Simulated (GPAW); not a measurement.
# The S K edge of NaTiS₂ in polarised light

NaTiS₂, trigonal, space group P3̄m1 (No. 164), a = 3.557 Å and c = 6.721 Å. The absorbing S atom has three Ti at 2.50 Å and three Na at 2.83 Å as nearest neighbours. The S K edge was computed with LDA in GPAW, from dipole transitions into the empty bands. One of the 16 atoms of the repeated cell carries a core hole, and the excited electron sits in the lowest empty state. The lines are broadened by a Gaussian of 0.9 eV full width that widens to 3.5 eV at 25 eV.

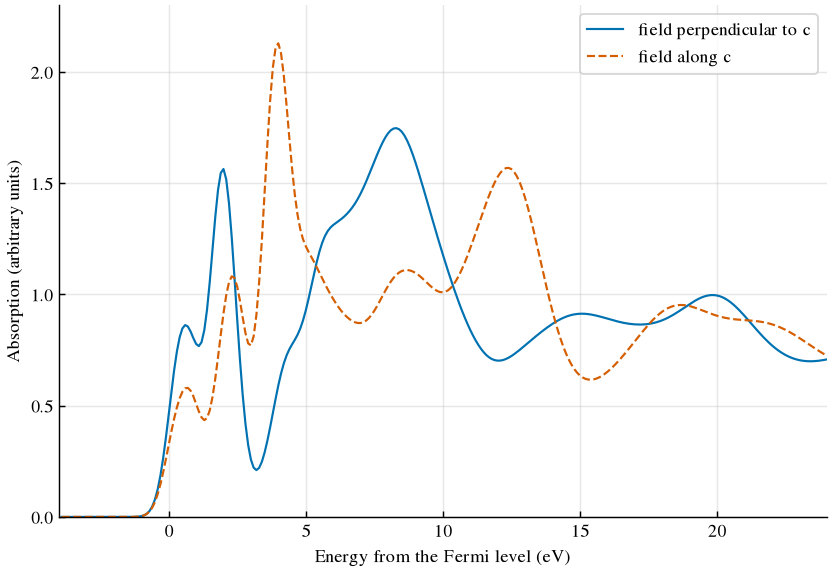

The highest maximum belongs to the field along c, at 4.0 eV; the curve for the field perpendicular to c peaks at 8.3 eV with 82 % of that height. Over the first 5 eV the field along c meets 1.3 times the absorption of the field perpendicular to c. The 1s level is round, so the dependence on direction comes from the empty p states alone. The curves are means over the equivalent atoms of the cell. With holes 6.7 Å apart the shape may not be converged with the size of the cell. Whether NaTiS₂ takes this structure at room conditions isn't tested here.

What the underlying runs cost (GPAW, LDA, NaTiS2, cutoff 500 eV), all on 4 MPI ranks of Arm Neoverse V2, shared host:

| run | atoms | k-mesh | spectrum's k-mesh | empty bands | core hole | wall time |
| --- | --- | --- | --- | --- | --- | --- |
| SCF | 4 | 8×8×4 | – | – | – | 21 s |
| core-level spectrum | 16 | 4×4×4 | 5×5×5 | 198 | XCH | 20 min |
